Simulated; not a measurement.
# Molecular dynamics, with input and output: C2H9NOSi

- system: C2H9NOSi, SMILES C[Si](C)(N)O
- method: RKS BLYP/def2-SVP

The geometry comes from this level: PBE0-D4/def2-TZVP. Figures and captions count atoms from 1; the log counts them from 0 in places.

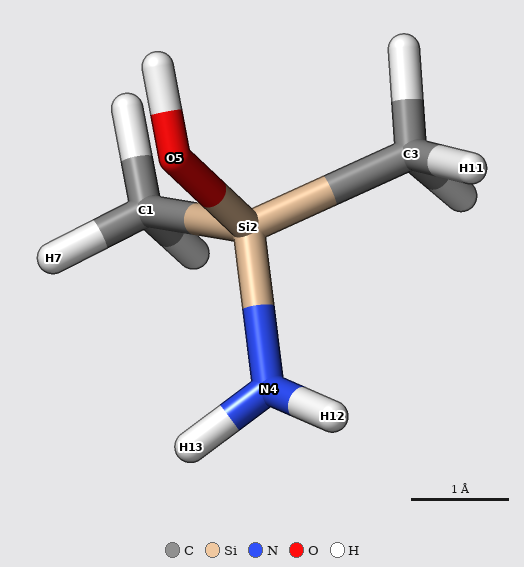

The input geometry (stick view, seen at a tilt; atoms are numbered from 1 in the order of the input).

Input file
```yaml
crystal:
  periodic: [false, false, false]
  atoms:
    - {symbol: C, position_ang: [-1.239344, 0.440640, -1.102751]}
    - {symbol: Si, position_ang: [0.268814, 0.142982, -0.047140]}
    - {symbol: C, position_ang: [0.147996, -1.456319, 0.904176]}
    - {symbol: N, position_ang: [0.401584, 1.428386, 1.076854]}
    - {symbol: O, position_ang: [1.620051, 0.109598, -1.013143]}
    - {symbol: H, position_ang: [-2.148794, 0.444308, -0.497362]}
    - {symbol: H, position_ang: [-1.170358, 1.402494, -1.618401]}
    - {symbol: H, position_ang: [-1.347834, -0.333399, -1.867758]}
    - {symbol: H, position_ang: [0.102859, -2.316616, 0.230400]}
    - {symbol: H, position_ang: [-0.745873, -1.474117, 1.532098]}
    - {symbol: H, position_ang: [1.019908, -1.592330, 1.550007]}
    - {symbol: H, position_ang: [1.076809, 1.363902, 1.822368]}
    - {symbol: H, position_ang: [0.337158, 2.379123, 0.748373]}
    - {symbol: H, position_ang: [1.664225, -0.568052, -1.688821]}
basis:
  gaussian: {orbitals: def2-SVP}
hamiltonian: {xc: {name: BLYP}}
md: {timestep: 1 fs, n_steps: 50, ensemble: nvt_langevin, temperature: 1000, initial_velocities: maxwell_boltzmann, friction: 0.01, seed: 305}
```

Machine: 4 threads of AMD EPYC, 15 GiB of memory available, shared host.

Launched with:
```bash
dft run in.yaml --threads 4 --pin off --events-out ev --progress --plain --max-ram 10444MiB
```

The program's output
```
Functional definition: BLYP
  name "BLYP"
  cite "Becke, Phys. Rev. A 38, 3098 (1988) doi:10.1103/PhysRevA.38.3098"
  cite "Lee, Yang & Parr, Phys. Rev. B 37, 785 (1988) doi:10.1103/PhysRevB.37.785"
  parameter beta = 0.0042
  parameter a = 0.04918
  parameter b = 0.132
  parameter c = 0.2533
  parameter d = 0.349
  exchange = b88_x(beta = beta)
  correlation = lyp_c(a = a, b = b, c = c, d = d)
1349 factors; their error is unknown
mean field evaluation 1: about -13603.8664 eV, gradient 1.1e2 eV
mean field evaluation 2: about -13560.6181 eV, gradient 1.7e2 eV
mean field evaluation 4: about -13628.1004 eV, gradient 1.3e1 eV
mean field evaluation 8: about -13628.4990 eV, gradient 2.9e-1 eV
mean field evaluation 16: about -13628.4294 eV, gradient 1.5e-4 eV
mean field -13628.42937425 eV, -500.8355418224 hartree, gradient 7.3e-5 eV, S^2 0.000000; 0 other end points of the search recorded, 0 dependent functions left out
the calculation of the forces begins
reference -13628.42971082 eV, -500.8355541913 hartree; 25, 25 occupied and 94, 94 virtual orbitals, 1349 factors
md step     0: t =     0.00 fs  T =   928.6 K  F+E_penalty+E_count = -13628.42937425 eV  E_kin = 1.680380 eV  (28 SCF iters)
these checks for a lower state are left out or cut short: starts, cluster_reference, orbital_swaps, neighbouring_geometries, increment
1349 factors; their error is unknown
mean field -13628.31372182 eV, -500.8312916742 hartree, gradient 8.2e-6 eV, S^2 0.000000; 0 other end points of the search recorded, 0 dependent functions left out
the calculation of the forces begins
reference -13628.31405726 eV, -500.8313040014 hartree; 25, 25 occupied and 94, 94 virtual orbitals, 1349 factors
md step     1: t =     1.00 fs  T =   902.0 K  F+E_penalty+E_count = -13628.31372182 eV  E_kin = 1.632234 eV  (30 SCF iters)
[... from here on the SCF iterations and repeated set-up lines of each step are left out, up to the last step ...]
md step     2: t =     2.00 fs  T =   808.3 K  F+E_penalty+E_count = -13628.14164668 eV  E_kin = 1.462681 eV  (30 SCF iters)
md step     3: t =     3.00 fs  T =   699.8 K  F+E_penalty+E_count = -13627.97862097 eV  E_kin = 1.266465 eV  (30 SCF iters)
md step     4: t =     4.00 fs  T =   568.4 K  F+E_penalty+E_count = -13627.81474285 eV  E_kin = 1.028525 eV  (31 SCF iters)
md step     5: t =     5.00 fs  T =   464.6 K  F+E_penalty+E_count = -13627.67785243 eV  E_kin = 0.840680 eV  (31 SCF iters)
md step     6: t =     6.00 fs  T =   415.7 K  F+E_penalty+E_count = -13627.61841191 eV  E_kin = 0.752276 eV  (30 SCF iters)
md step     7: t =     7.00 fs  T =   477.5 K  F+E_penalty+E_count = -13627.63190359 eV  E_kin = 0.864166 eV  (31 SCF iters)
md step     8: t =     8.00 fs  T =   455.4 K  F+E_penalty+E_count = -13627.62717347 eV  E_kin = 0.824074 eV  (31 SCF iters)
md step     9: t =     9.00 fs  T =   466.8 K  F+E_penalty+E_count = -13627.61975449 eV  E_kin = 0.844761 eV  (30 SCF iters)
md step    10: t =    10.00 fs  T =   474.4 K  F+E_penalty+E_count = -13627.69726404 eV  E_kin = 0.858412 eV  (31 SCF iters)
md step    11: t =    11.00 fs  T =   550.8 K  F+E_penalty+E_count = -13627.84014309 eV  E_kin = 0.996803 eV  (30 SCF iters)
md step    12: t =    12.00 fs  T =   542.5 K  F+E_penalty+E_count = -13627.94154886 eV  E_kin = 0.981732 eV  (30 SCF iters)
md step    13: t =    13.00 fs  T =   490.1 K  F+E_penalty+E_count = -13627.93506934 eV  E_kin = 0.886918 eV  (31 SCF iters)
md step    14: t =    14.00 fs  T =   445.7 K  F+E_penalty+E_count = -13627.82953436 eV  E_kin = 0.806488 eV  (31 SCF iters)
md step    15: t =    15.00 fs  T =   398.1 K  F+E_penalty+E_count = -13627.70749894 eV  E_kin = 0.720402 eV  (31 SCF iters)
md step    16: t =    16.00 fs  T =   371.7 K  F+E_penalty+E_count = -13627.65493258 eV  E_kin = 0.672646 eV  (31 SCF iters)
md step    17: t =    17.00 fs  T =   397.4 K  F+E_penalty+E_count = -13627.70248050 eV  E_kin = 0.719073 eV  (31 SCF iters)
md step    18: t =    18.00 fs  T =   435.9 K  F+E_penalty+E_count = -13627.81174392 eV  E_kin = 0.788876 eV  (30 SCF iters)
md step    19: t =    19.00 fs  T =   547.5 K  F+E_penalty+E_count = -13627.91272293 eV  E_kin = 0.990688 eV  (31 SCF iters)
md step    20: t =    20.00 fs  T =   524.6 K  F+E_penalty+E_count = -13627.93385505 eV  E_kin = 0.949352 eV  (31 SCF iters)
md step    21: t =    21.00 fs  T =   510.5 K  F+E_penalty+E_count = -13627.91234553 eV  E_kin = 0.923808 eV  (31 SCF iters)
md step    22: t =    22.00 fs  T =   520.4 K  F+E_penalty+E_count = -13627.92583323 eV  E_kin = 0.941725 eV  (30 SCF iters)
md step    23: t =    23.00 fs  T =   535.2 K  F+E_penalty+E_count = -13627.97806508 eV  E_kin = 0.968431 eV  (31 SCF iters)
md step    24: t =    24.00 fs  T =   550.8 K  F+E_penalty+E_count = -13627.98717939 eV  E_kin = 0.996748 eV  (31 SCF iters)
md step    25: t =    25.00 fs  T =   523.9 K  F+E_penalty+E_count = -13627.89866101 eV  E_kin = 0.948065 eV  (31 SCF iters)
md step    26: t =    26.00 fs  T =   448.7 K  F+E_penalty+E_count = -13627.74063099 eV  E_kin = 0.811934 eV  (31 SCF iters)
md step    27: t =    27.00 fs  T =   391.3 K  F+E_penalty+E_count = -13627.58035809 eV  E_kin = 0.708102 eV  (31 SCF iters)
md step    28: t =    28.00 fs  T =   387.0 K  F+E_penalty+E_count = -13627.49300408 eV  E_kin = 0.700271 eV  (31 SCF iters)
md step    29: t =    29.00 fs  T =   426.0 K  F+E_penalty+E_count = -13627.48262821 eV  E_kin = 0.770966 eV  (31 SCF iters)
md step    30: t =    30.00 fs  T =   450.6 K  F+E_penalty+E_count = -13627.50748838 eV  E_kin = 0.815411 eV  (31 SCF iters)
md step    31: t =    31.00 fs  T =   449.6 K  F+E_penalty+E_count = -13627.55379571 eV  E_kin = 0.813688 eV  (31 SCF iters)
md step    32: t =    32.00 fs  T =   474.8 K  F+E_penalty+E_count = -13627.60259980 eV  E_kin = 0.859209 eV  (31 SCF iters)
md step    33: t =    33.00 fs  T =   489.4 K  F+E_penalty+E_count = -13627.58122701 eV  E_kin = 0.885649 eV  (31 SCF iters)
md step    34: t =    34.00 fs  T =   517.7 K  F+E_penalty+E_count = -13627.54089058 eV  E_kin = 0.936771 eV  (31 SCF iters)
md step    35: t =    35.00 fs  T =   579.4 K  F+E_penalty+E_count = -13627.58696903 eV  E_kin = 1.048493 eV  (31 SCF iters)
md step    36: t =    36.00 fs  T =   604.8 K  F+E_penalty+E_count = -13627.67565888 eV  E_kin = 1.094505 eV  (31 SCF iters)
md step    37: t =    37.00 fs  T =   661.3 K  F+E_penalty+E_count = -13627.73708604 eV  E_kin = 1.196718 eV  (31 SCF iters)
md step    38: t =    38.00 fs  T =   690.2 K  F+E_penalty+E_count = -13627.71332308 eV  E_kin = 1.249023 eV  (30 SCF iters)
md step    39: t =    39.00 fs  T =   628.7 K  F+E_penalty+E_count = -13627.62316768 eV  E_kin = 1.137712 eV  (31 SCF iters)
md step    40: t =    40.00 fs  T =   630.2 K  F+E_penalty+E_count = -13627.57910390 eV  E_kin = 1.140431 eV  (31 SCF iters)
md step    41: t =    41.00 fs  T =   685.5 K  F+E_penalty+E_count = -13627.66596036 eV  E_kin = 1.240517 eV  (31 SCF iters)
md step    42: t =    42.00 fs  T =   742.3 K  F+E_penalty+E_count = -13627.84752842 eV  E_kin = 1.343268 eV  (31 SCF iters)
md step    43: t =    43.00 fs  T =   783.5 K  F+E_penalty+E_count = -13627.90495285 eV  E_kin = 1.417850 eV  (31 SCF iters)
md step    44: t =    44.00 fs  T =   741.1 K  F+E_penalty+E_count = -13627.76220181 eV  E_kin = 1.341081 eV  (31 SCF iters)
md step    45: t =    45.00 fs  T =   650.8 K  F+E_penalty+E_count = -13627.63090415 eV  E_kin = 1.177685 eV  (31 SCF iters)
md step    46: t =    46.00 fs  T =   634.0 K  F+E_penalty+E_count = -13627.68042826 eV  E_kin = 1.147378 eV  (30 SCF iters)
md step    47: t =    47.00 fs  T =   654.4 K  F+E_penalty+E_count = -13627.82115702 eV  E_kin = 1.184142 eV  (31 SCF iters)
md step    48: t =    48.00 fs  T =   660.7 K  F+E_penalty+E_count = -13627.85161996 eV  E_kin = 1.195645 eV  (31 SCF iters)
md step    49: t =    49.00 fs  T =   600.3 K  F+E_penalty+E_count = -13627.71094924 eV  E_kin = 1.086328 eV  (29 SCF iters)
these checks for a lower state are left out or cut short: starts, cluster_reference, orbital_swaps, neighbouring_geometries, increment
1349 factors; their error is unknown
mean field -13627.51387261 eV, -500.8018977579 hartree, gradient 8.8e-6 eV, S^2 0.000000; 0 other end points of the search recorded, 0 dependent functions left out
the calculation of the forces begins
reference -13627.51422514 eV, -500.8019107131 hartree; 25, 25 occupied and 94, 94 virtual orbitals, 1349 factors
1349 factors; their error is unknown
mean field evaluation 416: about -13627.0769 eV, gradient 1.5e1 eV
mean field -13627.51387261 eV, -500.8018977579 hartree, gradient 1.0e-5 eV, S^2 0.000000; 1 other end points of the search recorded, 0 dependent functions left out
the calculation of the forces begins
reference -13627.51422514 eV, -500.8019107131 hartree; 25, 25 occupied and 94, 94 virtual orbitals, 1349 factors
md step    50: t =    50.00 fs  T =   544.3 K  F+E_penalty+E_count = -13627.51387261 eV  E_kin = 0.984928 eV  (30 SCF iters)
```

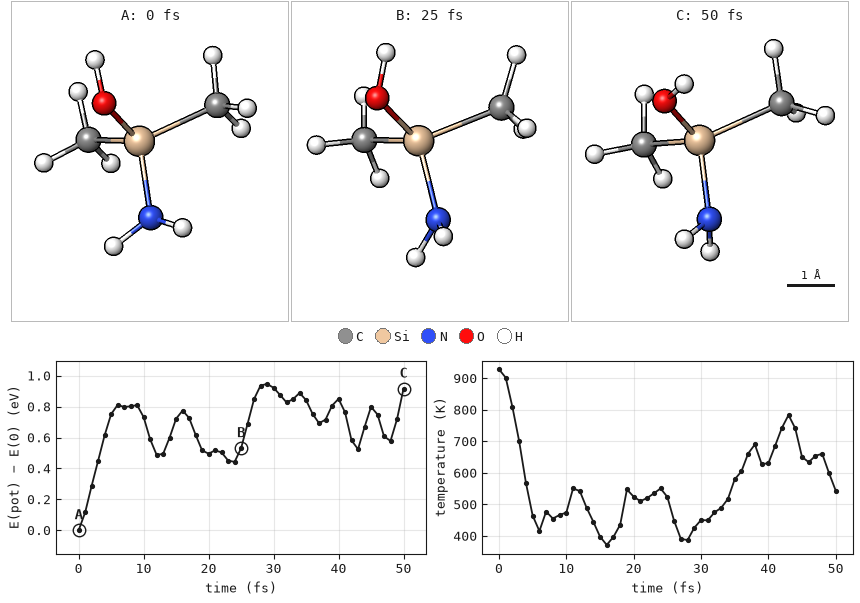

Frames of the molecular dynamics (ball-and-stick, seen at a tilt) above the curves, on which the letters mark them. The trajectory kept here has 51 frames over 50 fs. The temperature starts at 929 K, ranges from 372 to 929 K and averages 579 K over the second half. The potential energy ends 0.916 eV above its first value. After an unweighted best fit of the last frame on the first, the root-mean-square displacement is 0.57 Å, and H12 has moved furthest (1.30 Å).

```
Total energy: -13627.51422514 eV, -500.8019107131 hartree
Atom 0 at    -1.242387     0.919515    -1.014505 Å, force    -0.758324    -2.687203    -1.123713 eV/Å
Atom 1 at     0.234105     0.244561    -0.059353 Å, force     0.498104     0.226469     1.386587 eV/Å
Atom 2 at     0.176481    -1.523364     0.729399 Å, force    -2.625178    -1.488306    -0.681169 eV/Å
Atom 3 at     0.419302     1.415235     1.230468 Å, force     1.300954    -1.913904    -0.276411 eV/Å
Atom 4 at     1.543295     0.253549    -1.075161 Å, force     1.760115    -0.147568    -0.730406 eV/Å
Atom 5 at    -2.063433     1.116199    -0.289458 Å, force    -0.036153    -0.035623    -0.258652 eV/Å
Atom 6 at    -1.080789     1.791303    -1.658089 Å, force     0.370294     0.382682     0.062002 eV/Å
Atom 7 at    -1.564639     0.058797    -1.746113 Å, force    -0.043816     1.232293     0.916531 eV/Å
Atom 8 at     0.381510    -2.274737    -0.153870 Å, force    -0.278552     0.876440     1.384278 eV/Å
Atom 9 at    -1.006904    -1.711414     1.008581 Å, force     2.382364     0.177611    -0.469831 eV/Å
Atom 10 at     0.757505    -1.868384     1.656550 Å, force    -0.351567     0.826325    -1.013181 eV/Å
Atom 11 at     1.047733     2.165599     1.161894 Å, force     1.889611     1.293661    -0.472435 eV/Å
Atom 12 at    -0.349089     1.839657     1.639155 Å, force    -2.696027     0.744088     1.176284 eV/Å
Atom 13 at     2.426722    -0.195143    -0.931501 Å, force    -1.411823     0.513036     0.100113 eV/Å
Dipole moment:     0.051466     0.034697     0.063744 e Å
```

Trajectory as extended XYZ (Å, eV, eV/Å), 7 of the 51 frames kept, from step=0 to step=50
```
14
Properties=species:S:1:pos:R:3:forces:R:3 step=0 time_fs=0.0 energy=-13628.42937 temperature=928.6
C    -1.2393    0.4406   -1.1028    0.0337  -0.0239   0.0717
Si    0.2688    0.1430   -0.0471   -0.5095  -0.1921   0.1727
C     0.1480   -1.4563    0.9042   -0.0347   0.0696  -0.0280
N     0.4016    1.4284    1.0769   -0.3743  -0.0142   0.2408
O     1.6201    0.1096   -1.0131    0.9582   0.5423  -0.1466
H    -2.1488    0.4443   -0.4974   -0.4875   0.0095   0.2737
H    -1.1704    1.4025   -1.6184    0.0093   0.4795  -0.2751
H    -1.3478   -0.3334   -1.8678   -0.0817  -0.3736  -0.3998
H     0.1029   -2.3166    0.2304   -0.0217  -0.4562  -0.3126
H    -0.7459   -1.4741    1.5321   -0.4455  -0.0484   0.3345
H     1.0199   -1.5923    1.5500    0.4302  -0.0958   0.3335
H     1.0768    1.3639    1.8224    0.4811  -0.0188   0.5293
H     0.3372    2.3791    0.7484   -0.0297   0.6818  -0.2114
H     1.6642   -0.5681   -1.6888    0.0723  -0.5595  -0.5826
14
Properties=species:S:1:pos:R:3:forces:R:3 step=8 time_fs=8.0 energy=-13627.62717 temperature=455.4
C    -1.2499    0.5386   -1.0639    1.2282  -1.5771  -2.4044
Si    0.2886    0.1488   -0.0784   -1.0765   0.4287   1.8731
C     0.1763   -1.4153    0.8856   -1.0457   0.8525   0.5500
N     0.3741    1.3401    1.1640   -0.1701   1.8891   0.2446
O     1.5999    0.1268   -1.0527    1.3863   0.8366  -0.7520
H    -2.2846    0.4816   -0.6059    0.8237   0.7060  -0.6170
H    -0.8410    1.2985   -1.8389   -1.4871   0.0063   1.1894
H    -1.1304   -0.3666   -1.8001   -0.7684   0.6905   0.8438
H     0.0086   -2.2854    0.3132    0.3296  -1.8561  -1.0166
H    -0.8006   -1.2840    1.3707   -0.3482   0.0496   0.5593
H     0.9115   -1.5080    1.6800    0.5967  -0.2924   0.2911
H     1.1162    1.4718    1.8668   -0.1080  -0.2348  -0.3041
H    -0.0364    2.2800    0.9378    0.4562  -0.8216   0.2250
H     1.6053   -0.5569   -1.7204    0.1833  -0.6774  -0.6824
14
Properties=species:S:1:pos:R:3:forces:R:3 step=17 time_fs=17.0 energy=-13627.70248 temperature=397.4
C    -1.2208    0.5968   -1.0766   -0.4022   0.2449  -1.5212
Si    0.2884    0.1830   -0.0856    0.3485  -0.4036   1.3365
C     0.1667   -1.4413    0.8988   -0.8862  -0.9985   1.0524
N     0.3563    1.3085    1.2475   -0.1729   1.5901  -0.3234
O     1.6155    0.1595   -1.1415   -0.0122   0.7679   0.4422
H    -2.2206    0.9074   -0.7640   -0.4576  -0.4590   1.2316
H    -1.0601    1.5153   -1.7332    0.5781  -1.1436  -0.2190
H    -1.3561   -0.3885   -1.6288   -0.1303   1.0007  -0.3921
H     0.2026   -2.4875    0.4175   -0.2887   1.1502   0.2563
H    -0.8648   -1.2811    1.4692    1.6664  -0.6386  -0.8345
H     0.9729   -1.4901    1.7177   -0.7589   0.2824  -0.7710
H     1.2273    1.5416    1.7839   -0.9403  -0.0049  -0.5493
H    -0.3002    2.1345    1.0704    1.4102  -0.9126   0.5782
H     1.6752   -0.6021   -1.7274    0.0461  -0.4755  -0.2868
14
Properties=species:S:1:pos:R:3:forces:R:3 step=25 time_fs=25.0 energy=-13627.89866 temperature=523.9
C    -1.2216    0.6520   -1.1239    0.0577   0.5921   1.2511
Si    0.2785    0.1951   -0.0645    0.3864  -0.6670  -0.6638
C     0.1559   -1.4761    0.8926    0.1373  -1.4131  -0.3171
N     0.3596    1.3197    1.3132   -1.1325   1.5673  -0.4648
O     1.6202    0.2097   -1.2151   -0.5925  -0.3409   0.9479
H    -2.0428    0.9883   -0.4274    0.2213   0.0670  -0.6861
H    -0.8891    1.4182   -1.8412   -0.1692   0.5208   0.0882
H    -1.5836   -0.1539   -1.7414   -0.3799  -0.9851  -0.3745
H     0.2442   -2.5702    0.4637    0.2080   1.8292   0.1613
H    -0.8018   -1.5397    1.4609    0.0731   0.3844  -0.0424
H     0.9486   -1.3271    1.6632   -0.0774  -0.3725   0.0157
H     1.2355    1.6778    1.6951    0.3630  -0.2241   0.0225
H    -0.3232    2.1565    1.3697    1.1125  -1.5551  -0.4468
H     1.8049   -0.6622   -1.6501   -0.2077   0.5969   0.5085
14
Properties=species:S:1:pos:R:3:forces:R:3 step=33 time_fs=33.0 energy=-13627.58123 temperature=489.4
C    -1.2266    0.7029   -1.1335    0.4701   1.0294   1.9195
Si    0.2658    0.2089   -0.0547    0.2753  -0.3053  -0.5412
C     0.1380   -1.5119    0.8742    1.8860   2.2410  -1.4695
N     0.3711    1.3792    1.3344   -0.3611  -0.8634  -1.2930
O     1.6181    0.2592   -1.2423   -0.9552  -0.7777   1.7605
H    -1.9296    1.0431   -0.2892    0.1744   0.1549  -1.3402
H    -0.7643    1.5318   -1.7322   -0.7214   0.0437   0.2734
H    -1.7342    0.0175   -1.8038   -0.1526  -0.6745  -0.2534
H     0.4006   -2.4060    0.3776    0.3142  -1.5349  -1.3722
H    -0.7940   -1.6531    1.3232   -2.0347  -0.0491   1.2808
H     0.9424   -1.3584    1.5777    0.3784  -0.0383   1.2286
H     1.2718    1.7843    1.5731    0.1790   0.2517   0.1291
H    -0.4296    1.9840    1.5821    0.4851  -0.1162  -0.2759
H     1.9036   -0.6864   -1.3285    0.0625   0.6387  -0.0465
14
Properties=species:S:1:pos:R:3:forces:R:3 step=42 time_fs=42.0 energy=-13627.84753 temperature=742.3
C    -1.1975    0.8024   -1.0705   -1.6916  -0.2188  -0.3279
Si    0.2601    0.2214   -0.0559    0.1519   0.6972   1.3047
C     0.1639   -1.5187    0.8135   -0.9090   0.7601   1.0077
N     0.3761    1.4048    1.2980    0.1336  -2.1196  -1.3906
O     1.5680    0.2811   -1.1688   -0.2029  -0.3953   0.8511
H    -2.0120    1.2020   -0.4462   -0.3268  -0.3567   0.9201
H    -1.0298    1.7794   -1.5700    0.7059  -0.3904  -0.7002
H    -1.7693    0.0591   -1.7172    0.8390   0.5867   0.0745
H     0.4030   -2.2350    0.0495    0.1398  -1.2314  -0.6425
H    -0.8966   -1.7287    1.2013    0.8501   0.2299  -0.5885
H     0.8085   -1.7056    1.7342   -0.1913   0.5129  -0.9140
H     1.1791    1.9740    1.3831    1.2315   1.0599   0.2270
H    -0.4595    1.8354    1.6263   -0.9394   0.6919   0.3422
H     2.1500   -0.4844   -0.9897    0.2091   0.1736  -0.1636
14
Properties=species:S:1:pos:R:3:forces:R:3 step=50 time_fs=50.0 energy=-13627.51387 temperature=544.3
C    -1.2424    0.9195   -1.0145   -0.7583  -2.6872  -1.1237
Si    0.2341    0.2446   -0.0594    0.4981   0.2265   1.3866
C     0.1765   -1.5234    0.7294   -2.6252  -1.4883  -0.6812
N     0.4193    1.4152    1.2305    1.3010  -1.9139  -0.2764
O     1.5433    0.2535   -1.0752    1.7601  -0.1476  -0.7304
H    -2.0634    1.1162   -0.2895   -0.0362  -0.0356  -0.2587
H    -1.0808    1.7913   -1.6581    0.3703   0.3827   0.0620
H    -1.5646    0.0588   -1.7461   -0.0438   1.2323   0.9165
H     0.3815   -2.2747   -0.1539   -0.2786   0.8764   1.3843
H    -1.0069   -1.7114    1.0086    2.3824   0.1776  -0.4698
H     0.7575   -1.8684    1.6565   -0.3516   0.8263  -1.0132
H     1.0477    2.1656    1.1619    1.8896   1.2937  -0.4724
H    -0.3491    1.8397    1.6392   -2.6960   0.7441   1.1763
H     2.4267   -0.1951   -0.9315   -1.4118   0.5130   0.1001
```

Key numbers

```csv
quantity,value
outcome,finished
mean temperature over the second half,579 K
trajectory,"50 steps, 50 fs"
ensemble,nvt_langevin
temperature in the input,1000 K
time step,1 fs
potential energy (last step),−13627.5142 eV
SCF solution under orbital rotations (last step),stable
largest force (length of the vector) (last step),3.094 eV/Å
dipole moment (last step),0.43 D
wall time,26 s (CPU time 93 s)
peak memory,0.18 GiB
```

Notes

So short a trajectory is not equilibrated. The logged temperature at the start can lie below the typed one, since it is counted over all degrees of freedom. The temperature stays far from the 1000 K of the thermostat over the second half: the run isn't equilibrated.
